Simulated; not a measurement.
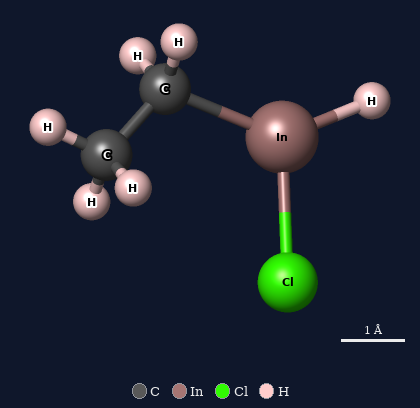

Figure 1. The structure as given in the input (ball-and-stick view, seen at a tilt). Sticks mark near contacts. Bond lengths as drawn: Cl–In 2.36 Å, C–C 1.52 Å, C–H 1.09 Å, C–In 2.15 Å and H–In 1.71 Å.

**Molecular dynamics, with input and output: C$_{2}$H$_{6}$ClIn**

System: C$_{2}$H$_{6}$ClIn.
Method: RKS r2SCAN/def2-SVP.

The geometry comes from this level: PBE0-D4/def2-TZVP.

### Log
```
Functional definition: r2SCAN
  name "r2SCAN"
  cite "Furness, Kaplan, Ning, Perdew & Sun, J. Phys. Chem. Lett. 11, 8208 (2020) doi:10.1021/acs.jpclett.0c02405"
  cite "Furness, Kaplan, Ning, Perdew & Sun, J. Phys. Chem. Lett. 11, 9248 (2020) doi:10.1021/acs.jpclett.0c03077"
  parent r2scan
  parameter k0 = 0.174
  parameter k1 = 0.065
  parameter a1 = 4.9479
  exchange = r2scan_x(k0 = k0, k1 = k1, a1 = a1)
  correlation = r2scan_c
1175 factors; their error is unknown
mean field evaluation 1: about -19854.3804 eV, gradient 5.9e1 eV
mean field evaluation 2: about -19836.8263 eV, gradient 9.4e1 eV
mean field evaluation 4: about -19863.4917 eV, gradient 6.1e0 eV
mean field evaluation 8: about -19863.6065 eV, gradient 2.8e-1 eV
mean field evaluation 16: about -19863.5639 eV, gradient 4.3e-4 eV
mean field -19863.56394089 eV, -729.9725108205 hartree, gradient 1.3e-5 eV, S^2 0.000000; 0 other end points of the search recorded, 0 dependent functions left out
the calculation of the forces begins
reference -19863.56395526 eV, -729.9725113484 hartree; 28, 28 occupied and 74, 74 virtual orbitals, 1175 factors
md step     0: t =     0.00 fs  T =  1350.0 K  F+E_penalty+E_count = -19863.56394089 eV  E_kin = 1.745010 eV  (30 SCF iters)
these checks for a lower state are left out or cut short: starts, cluster_reference, orbital_swaps, neighbouring_geometries, increment
1175 factors; their error is unknown
mean field -19863.46617399 eV, -729.9689179532 hartree, gradient 1.3e-5 eV, S^2 0.000000; 0 other end points of the search recorded, 0 dependent functions left out
the calculation of the forces begins
reference -19863.46618830 eV, -729.9689184791 hartree; 28, 28 occupied and 74, 74 virtual orbitals, 1175 factors
md step     1: t =     1.00 fs  T =  1230.0 K  F+E_penalty+E_count = -19863.46617399 eV  E_kin = 1.589845 eV  (30 SCF iters)
[... from here on the SCF iterations and repeated set-up lines of each step are left out, up to the last step ...]
md step     2: t =     2.00 fs  T =  1057.1 K  F+E_penalty+E_count = -19863.20402625 eV  E_kin = 1.366404 eV  (29 SCF iters)
md step     3: t =     3.00 fs  T =   916.2 K  F+E_penalty+E_count = -19862.95103984 eV  E_kin = 1.184334 eV  (31 SCF iters)
md step     4: t =     4.00 fs  T =   833.9 K  F+E_penalty+E_count = -19862.78684397 eV  E_kin = 1.077874 eV  (31 SCF iters)
md step     5: t =     5.00 fs  T =   765.2 K  F+E_penalty+E_count = -19862.66184596 eV  E_kin = 0.989160 eV  (32 SCF iters)
md step     6: t =     6.00 fs  T =   693.8 K  F+E_penalty+E_count = -19862.53494282 eV  E_kin = 0.896829 eV  (32 SCF iters)
md step     7: t =     7.00 fs  T =   677.0 K  F+E_penalty+E_count = -19862.43458448 eV  E_kin = 0.875139 eV  (32 SCF iters)
md step     8: t =     8.00 fs  T =   724.7 K  F+E_penalty+E_count = -19862.41727385 eV  E_kin = 0.936686 eV  (32 SCF iters)
md step     9: t =     9.00 fs  T =   764.3 K  F+E_penalty+E_count = -19862.53310016 eV  E_kin = 0.987940 eV  (29 SCF iters)
md step    10: t =    10.00 fs  T =   939.0 K  F+E_penalty+E_count = -19862.76298489 eV  E_kin = 1.213738 eV  (30 SCF iters)
md step    11: t =    11.00 fs  T =  1042.3 K  F+E_penalty+E_count = -19862.91434313 eV  E_kin = 1.347283 eV  (30 SCF iters)
md step    12: t =    12.00 fs  T =   950.6 K  F+E_penalty+E_count = -19862.87491368 eV  E_kin = 1.228723 eV  (31 SCF iters)
md step    13: t =    13.00 fs  T =   801.4 K  F+E_penalty+E_count = -19862.71963343 eV  E_kin = 1.035881 eV  (30 SCF iters)
md step    14: t =    14.00 fs  T =   696.3 K  F+E_penalty+E_count = -19862.58881981 eV  E_kin = 0.900095 eV  (31 SCF iters)
md step    15: t =    15.00 fs  T =   652.0 K  F+E_penalty+E_count = -19862.55038231 eV  E_kin = 0.842785 eV  (31 SCF iters)
md step    16: t =    16.00 fs  T =   761.6 K  F+E_penalty+E_count = -19862.54733792 eV  E_kin = 0.984425 eV  (30 SCF iters)
md step    17: t =    17.00 fs  T =   729.9 K  F+E_penalty+E_count = -19862.55510740 eV  E_kin = 0.943458 eV  (31 SCF iters)
md step    18: t =    18.00 fs  T =   724.0 K  F+E_penalty+E_count = -19862.52749436 eV  E_kin = 0.935901 eV  (30 SCF iters)
md step    19: t =    19.00 fs  T =   724.4 K  F+E_penalty+E_count = -19862.46331357 eV  E_kin = 0.936326 eV  (30 SCF iters)
md step    20: t =    20.00 fs  T =   776.4 K  F+E_penalty+E_count = -19862.53153042 eV  E_kin = 1.003623 eV  (32 SCF iters)
md step    21: t =    21.00 fs  T =   826.9 K  F+E_penalty+E_count = -19862.75549704 eV  E_kin = 1.068870 eV  (32 SCF iters)
md step    22: t =    22.00 fs  T =   933.0 K  F+E_penalty+E_count = -19862.96619755 eV  E_kin = 1.205951 eV  (31 SCF iters)
md step    23: t =    23.00 fs  T =   960.2 K  F+E_penalty+E_count = -19863.04231018 eV  E_kin = 1.241185 eV  (32 SCF iters)
md step    24: t =    24.00 fs  T =   975.9 K  F+E_penalty+E_count = -19862.99118982 eV  E_kin = 1.261421 eV  (30 SCF iters)
md step    25: t =    25.00 fs  T =   841.0 K  F+E_penalty+E_count = -19862.90350254 eV  E_kin = 1.087077 eV  (32 SCF iters)
md step    26: t =    26.00 fs  T =   814.9 K  F+E_penalty+E_count = -19862.86296011 eV  E_kin = 1.053346 eV  (32 SCF iters)
md step    27: t =    27.00 fs  T =   749.0 K  F+E_penalty+E_count = -19862.87542562 eV  E_kin = 0.968137 eV  (32 SCF iters)
md step    28: t =    28.00 fs  T =   817.1 K  F+E_penalty+E_count = -19862.90674205 eV  E_kin = 1.056151 eV  (32 SCF iters)
md step    29: t =    29.00 fs  T =   763.2 K  F+E_penalty+E_count = -19862.89863087 eV  E_kin = 0.986494 eV  (32 SCF iters)
these checks for a lower state are left out or cut short: starts, cluster_reference, orbital_swaps, neighbouring_geometries, increment
1175 factors; their error is unknown
mean field -19862.79209062 eV, -729.9441458464 hartree, gradient 2.1e-5 eV, S^2 0.000000; 0 other end points of the search recorded, 0 dependent functions left out
the calculation of the forces begins
reference -19862.79210475 eV, -729.9441463654 hartree; 28, 28 occupied and 74, 74 virtual orbitals, 1175 factors
1175 factors; their error is unknown
mean field evaluation 256: about -19862.8205 eV, gradient 2.3e0 eV
mean field -19862.79209062 eV, -729.9441458464 hartree, gradient 2.5e-5 eV, S^2 0.000000; 1 other end points of the search recorded, 0 dependent functions left out
the calculation of the forces begins
reference -19862.79210475 eV, -729.9441463654 hartree; 28, 28 occupied and 74, 74 virtual orbitals, 1175 factors
md step    30: t =    30.00 fs  T =   744.9 K  F+E_penalty+E_count = -19862.79209062 eV  E_kin = 0.962805 eV  (31 SCF iters)
```

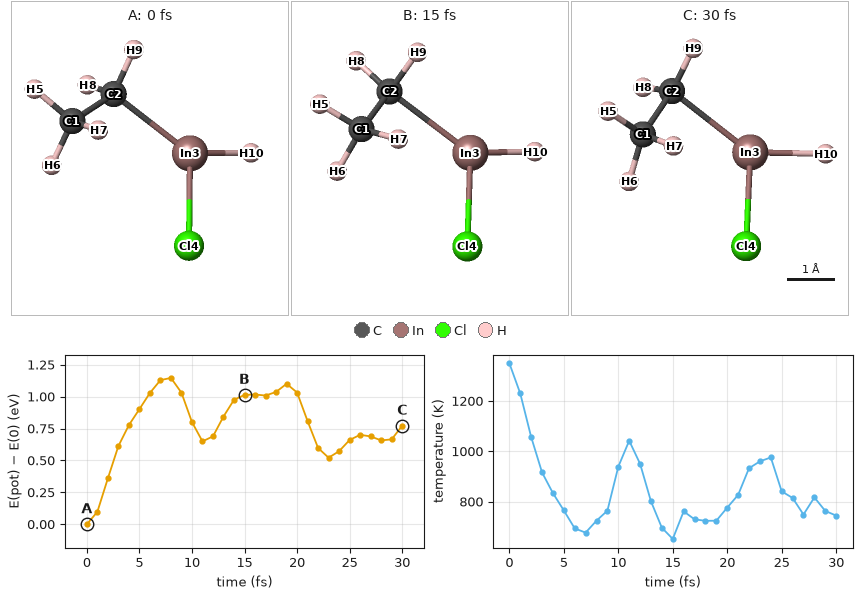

Figure 2. Frames of the molecular dynamics (ball-and-stick, seen at a tilt) above the curves, on which the letters mark them. The trajectory kept here has 31 frames over 30 fs. The temperature starts at 1350 K, ranges from 652 to 1350 K and averages 800 K over the second half. The potential energy ends 0.772 eV above its first value. After an unweighted best fit of the last frame on the first, the root-mean-square displacement is 0.31 Å.

```
Total energy: -19862.79210475 eV, -729.9441463654 hartree
Atom 0 at    -1.134061    -0.065996    -0.120187 Å, force    -2.078078    -0.409746     2.000883 eV/Å
Atom 1 at     0.048438    -0.337950     0.842287 Å, force    -0.418020     0.160342    -2.832748 eV/Å
Atom 2 at     1.671011    -0.198129    -0.651640 Å, force    -0.220124    -0.545814    -0.321492 eV/Å
Atom 3 at     0.682604     0.224471    -2.838516 Å, force     0.189285     0.112182     0.319997 eV/Å
Atom 4 at    -2.206113    -0.373846     0.259902 Å, force     1.570278     1.372984     0.262086 eV/Å
Atom 5 at    -1.110760     0.877385    -0.689599 Å, force    -0.187743     0.260040     0.704897 eV/Å
Atom 6 at    -1.186751    -0.742713    -0.907348 Å, force     0.705297    -1.824697    -2.031969 eV/Å
Atom 7 at     0.190000     0.465202     1.516991 Å, force     0.132414     0.728164     1.432900 eV/Å
Atom 8 at     0.101017    -1.353761     1.245575 Å, force    -0.086761     0.044229     0.330218 eV/Å
Atom 9 at     3.202225    -0.795260    -1.094058 Å, force     0.393452     0.102315     0.135229 eV/Å
Dipole moment:     0.128778    -0.061646     0.753606 e Å
```

### Trajectory as extended XYZ (Å, eV, eV/Å), 10 of the 31 frames kept, from step=0 to step=30
```
10
Properties=species:S:1:pos:R:3:forces:R:3 step=0 time_fs=0.0 energy=-19863.56394 temperature=1350.0
C    -1.2933    0.1952    0.2530    0.1766  -0.0415   0.0618
C     0.0816   -0.1416    0.8083   -0.1636   0.0601  -0.1730
In    1.6322   -0.1879   -0.6775    0.2164  -0.0587   0.1372
Cl    0.7484    0.2934   -2.8140   -0.1309   0.0656  -0.2795
H    -2.0453    0.2041    1.0484   -0.2234   0.0051   0.2176
H    -1.3092    1.1752   -0.2280   -0.0184   0.2853  -0.1391
H    -1.6161   -0.5269   -0.4995   -0.1083  -0.2058  -0.2175
H     0.3962    0.5801    1.5683    0.1176   0.2109   0.2399
H     0.0883   -1.1194    1.2991    0.0255  -0.3027   0.1601
H     3.3172   -0.4721   -0.7582    0.1086  -0.0182  -0.0075
10
Properties=species:S:1:pos:R:3:forces:R:3 step=3 time_fs=3.0 energy=-19862.95104 temperature=916.2
C    -1.2528    0.1738    0.2324   -1.1467  -1.6875  -3.8588
C     0.0961   -0.1233    0.8470   -0.4239  -0.8752   0.2832
In    1.6337   -0.1818   -0.6753    1.0992   0.2816   0.1622
Cl    0.7391    0.2880   -2.8185   -0.0870  -0.0062  -0.1314
H    -2.0619    0.1395    0.9045   -1.2060   0.3368   1.6843
H    -1.3321    1.0902   -0.3724    0.3627   0.4644   0.5107
H    -1.7368   -0.5390   -0.6137    1.7182   0.7051   1.6081
H     0.1531    0.6357    1.6762    0.8527  -0.8389  -0.3501
H     0.1847   -1.2148    1.2210   -0.3599   1.5656   0.0401
H     3.4067   -0.4752   -0.7739   -0.8093   0.0542   0.0516
10
Properties=species:S:1:pos:R:3:forces:R:3 step=7 time_fs=7.0 energy=-19862.43458 temperature=677.0
C    -1.2114    0.1395    0.1585   -3.5860   0.7124   0.2110
C     0.1094   -0.1102    0.8938   -1.5285   1.4578  -1.2481
In    1.6387   -0.1730   -0.6723    1.2059   0.6808   0.1802
Cl    0.7182    0.2857   -2.8254   -0.0160  -0.0823   0.0990
H    -2.1742    0.0836    0.8665    1.9829   0.6743  -0.7259
H    -1.3376    1.0567   -0.4952    0.6353   0.0597   1.3158
H    -1.6861   -0.4734   -0.5998    0.9673  -1.7100  -0.6129
H    -0.0702    0.5952    1.7632    1.6045  -0.9352  -0.4437
H     0.2364   -1.1555    1.1050   -0.3365  -0.8756   1.1731
H     3.4276   -0.4666   -0.7863   -0.9289   0.0181   0.0515
10
Properties=species:S:1:pos:R:3:forces:R:3 step=10 time_fs=10.0 energy=-19862.76299 temperature=939.0
C    -1.1943    0.1091    0.0937   -1.3684   1.4574   1.8269
C     0.1025   -0.0954    0.9161   -1.0226  -0.7078  -2.9987
In    1.6450   -0.1657   -0.6702    0.5660   0.7939   0.4446
Cl    0.7078    0.2848   -2.8315    0.0411  -0.1132   0.2453
H    -2.0865    0.0904    0.7845    0.5687   0.2917  -0.1685
H    -1.2879    1.0425   -0.4807    0.3858   0.5074   0.4264
H    -1.5503   -0.5410   -0.6461    0.3238  -2.1528  -1.4739
H    -0.0958    0.4661    1.8107    1.1058   0.4852   0.8203
H     0.2014   -1.1656    1.0902   -0.2119  -0.4861   0.8887
H     3.3732   -0.4665   -0.7823   -0.3883  -0.0758  -0.0112
10
Properties=species:S:1:pos:R:3:forces:R:3 step=13 time_fs=13.0 energy=-19862.71963 temperature=801.4
C    -1.1895    0.0859    0.0411    1.5100  -0.8599  -2.0625
C     0.0826   -0.0918    0.9166   -0.4364  -2.3134  -1.7466
In    1.6522   -0.1593   -0.6659   -0.4291   0.7276   0.6991
Cl    0.7023    0.2774   -2.8331    0.0908  -0.0991   0.3024
H    -1.9711    0.1432    0.6973   -2.9369  -0.4630   1.9784
H    -1.2511    1.0780   -0.4086    0.3529   0.2202  -0.6487
H    -1.4080   -0.7308   -0.7982    0.6483   1.6433   1.7588
H    -0.0342    0.3621    1.9148    0.6652   0.4782  -0.3583
H     0.1221   -1.2127    1.1291    0.0282   0.8677   0.1567
H     3.2977   -0.4813   -0.8000    0.5070  -0.2017  -0.0795
10
Properties=species:S:1:pos:R:3:forces:R:3 step=17 time_fs=17.0 energy=-19862.55511 temperature=729.9
C    -1.1738    0.0384   -0.0294   -1.2336   2.3222   2.5842
C     0.0608   -0.1173    0.9097   -0.1759  -1.4975   0.1932
In    1.6584   -0.1599   -0.6625   -0.7228   0.4082   0.7621
Cl    0.6934    0.2665   -2.8330    0.1357  -0.0566   0.3283
H    -2.1051    0.1530    0.6858    1.0526  -1.1513  -1.4566
H    -1.1790    1.1245   -0.3739    0.1058  -1.3615  -0.7333
H    -1.1908   -0.7722   -0.8232   -0.4420   1.1765   0.7300
H     0.0593    0.2827    2.0026    0.1271   0.4872  -2.0831
H     0.0279   -1.1917    1.2030    0.4015  -0.1413  -0.2359
H     3.2585   -0.5795   -0.8550    0.7516  -0.1858  -0.0889
10
Properties=species:S:1:pos:R:3:forces:R:3 step=20 time_fs=20.0 energy=-19862.53153 temperature=776.4
C    -1.1721    0.0134   -0.0654   -0.9540   4.6914   5.8208
C     0.0417   -0.1586    0.8977    0.0660  -0.3640  -2.5450
In    1.6632   -0.1668   -0.6595   -0.2753   0.0398   0.5405
Cl    0.6844    0.2635   -2.8332    0.1579  -0.0251   0.3557
H    -2.1366    0.0896    0.5920    1.1005  -1.0253  -1.3923
H    -1.1252    1.0553   -0.4267   -0.0718  -0.3092  -0.7055
H    -1.0500   -0.6728   -0.7954   -0.5910  -2.4957  -2.8685
H     0.1302    0.2553    1.8791   -0.0030   1.7218   0.5717
H     0.0002   -1.1665    1.2055    0.3247  -2.2417   0.1938
H     3.2737   -0.6554   -0.9367    0.2460   0.0080   0.0290
10
Properties=species:S:1:pos:R:3:forces:R:3 step=23 time_fs=23.0 energy=-19863.04231 temperature=960.2
C    -1.1734    0.0107   -0.0770    2.6291  -0.7553  -0.0745
C     0.0351   -0.2095    0.8805    0.0986  -1.6905  -1.4666
In    1.6685   -0.1749   -0.6559    0.1666  -0.2989   0.1238
Cl    0.6810    0.2567   -2.8355    0.2096   0.0221   0.3396
H    -2.1004   -0.0472    0.4196   -1.6925  -0.5053   0.6673
H    -1.0978    0.9771   -0.5380   -0.1085   0.8655  -0.5054
H    -0.9850   -0.7366   -0.9027   -1.1050   0.6011   0.6154
H     0.1947    0.3569    1.7860   -0.1261   0.8444   0.3149
H     0.0320   -1.2916    1.2116    0.1552   0.7069  -0.2103
H     3.2917   -0.7295   -1.0140   -0.2271   0.2099   0.1957
10
Properties=species:S:1:pos:R:3:forces:R:3 step=27 time_fs=27.0 energy=-19862.87543 temperature=749.0
C    -1.1564   -0.0209   -0.0945    0.0125  -1.4603  -1.0416
C     0.0408   -0.2893    0.8577    0.4533   1.2785   0.4390
In    1.6714   -0.1890   -0.6554    0.3581  -0.5800  -0.2779
Cl    0.6809    0.2378   -2.8357    0.2143   0.0878   0.2830
H    -2.1720   -0.2953    0.3023    0.5366   0.8784   0.1975
H    -1.0754    0.9462   -0.6726   -0.4859  -0.5744   0.9299
H    -1.0801   -0.7780   -0.9497   -0.0396   0.7481   0.7893
H     0.2347    0.5417    1.7053   -0.5736  -2.0593  -1.6101
H     0.0997   -1.3725    1.2188   -0.1491   1.3669  -0.0059
H     3.2801   -0.7925   -1.0773   -0.3265   0.3143   0.2968
10
Properties=species:S:1:pos:R:3:forces:R:3 step=30 time_fs=30.0 energy=-19862.79209 temperature=744.9
C    -1.1341   -0.0660   -0.1202   -2.0781  -0.4097   2.0009
C     0.0484   -0.3379    0.8423   -0.4180   0.1603  -2.8327
In    1.6710   -0.1981   -0.6516   -0.2201  -0.5458  -0.3215
Cl    0.6826    0.2245   -2.8385    0.1893   0.1122   0.3200
H    -2.2061   -0.3738    0.2599    1.5703   1.3730   0.2621
H    -1.1108    0.8774   -0.6896   -0.1877   0.2600   0.7049
H    -1.1868   -0.7427   -0.9073    0.7053  -1.8247  -2.0320
H     0.1900    0.4652    1.5170    0.1324   0.7282   1.4329
H     0.1010   -1.3538    1.2456   -0.0868   0.0442   0.3302
H     3.2022   -0.7953   -1.0941    0.3935   0.1023   0.1352
```

The run was set up as follows.

### Input file
```yaml
crystal:
  periodic: [false, false, false]
  atoms:
    - {symbol: C, position_ang: [-1.293291, 0.195156, 0.253025]}
    - {symbol: C, position_ang: [0.081639, -0.141550, 0.808331]}
    - {symbol: In, position_ang: [1.632154, -0.187944, -0.677468]}
    - {symbol: Cl, position_ang: [0.748419, 0.293399, -2.814020]}
    - {symbol: H, position_ang: [-2.045252, 0.204118, 1.048410]}
    - {symbol: H, position_ang: [-1.309212, 1.175163, -0.227954]}
    - {symbol: H, position_ang: [-1.616124, -0.526929, -0.499515]}
    - {symbol: H, position_ang: [0.396202, 0.580066, 1.568255]}
    - {symbol: H, position_ang: [0.088300, -1.119357, 1.299138]}
    - {symbol: H, position_ang: [3.317155, -0.472121, -0.758202]}
basis:
  gaussian: {orbitals: def2-SVP}
hamiltonian: {xc: {name: r2SCAN}}
md: {timestep: 1 fs, n_steps: 30, ensemble: nvt_langevin, temperature: 1500, initial_velocities: maxwell_boltzmann, friction: 0.01, seed: 563}
```

Launch command:
```bash
dft run in.yaml --threads 4 --pin off --events-out ev --progress --plain --max-ram 10444MiB
```

### Summary

- outcome: finished
- mean temperature over the second half: 800 K
- trajectory: 30 steps, 30 fs
- ensemble: nvt_langevin
- temperature in the input: 1500 K
- time step: 1 fs
- potential energy (last step): −19862.7921 eV
- SCF solution under orbital rotations (last step): stable
- largest force (length of the vector) (last step): 2.914 eV/Å
- dipole moment (last step): 3.68 D
- hardware: 4 threads of Intel Xeon, 15 GiB of memory available, shared host
- wall time: 30 s (CPU time 1.9 min)
- peak memory: 0.21 GiB

### Notes

So short a trajectory is not equilibrated. The logged temperature at the start can lie below the typed one, since it is counted over all degrees of freedom. The temperature stays far from the 1500 K of the thermostat over the second half: the run isn't equilibrated.
